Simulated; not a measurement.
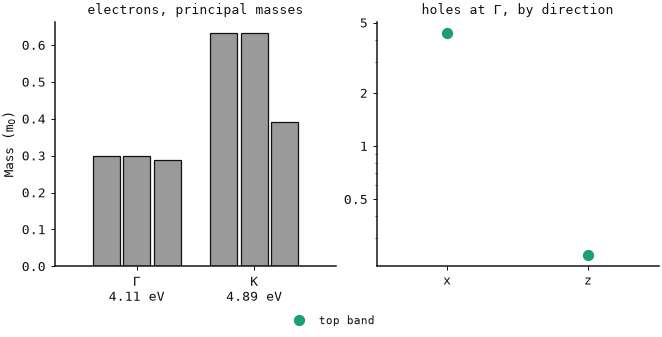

Effective masses at the band extrema of wurtzite AlN, space group P6_3mc, 4 atoms in the cell, in a cell relaxed beforehand (a = 3.114 Å, c = 4.983 Å (hexagonal axes)), in units of the free-electron mass, from finite differences of the levels. Left, the three principal masses of each conduction valley, with its energy above the valence top; right, the masses of the band at the valence top.

Level of theory: PBEsol, all-electron LAPW, no spin polarisation, no spin-orbit coupling, 8×8×6 k mesh, fixed occupations.

What are the masses of the lowest valley?

It lies at Γ, 4.11 eV above the valence top, with one mass of 0.287 and two of 0.3. Its 1 equivalent valley gives a density-of-states mass N^(2/3) (m1 m2 m3)^(1/3) = 0.296.

How do the hole masses depend on direction?

Along x (in the plane) 4.39; along z (along c) 0.241.

Not shown: two further valence bands at Γ, 0.225 eV under the top and a conduction valley off the named points, 4.82 eV above the top.

```
valley  energy (eV)  valleys     m1     m2     m3
     Γ         4.11        1    0.3    0.3  0.287
     K         4.89        2  0.632  0.632   0.39
```

LDA, GGA and most meta-GGA functionals understate gaps. An understated gap makes light masses too light.

The run behind this (4 atoms in its input) took 23 s on 2 threads of Arm Neoverse V1, with a peak memory of 0.34 GiB. Launch command: `dft run input.yaml --threads 2 --pin off --max-ram 5120MiB --backend cpu --events-out ev --progress --plain --runs-dir out`. The host was shared, so the time is rough. The program was a development build.
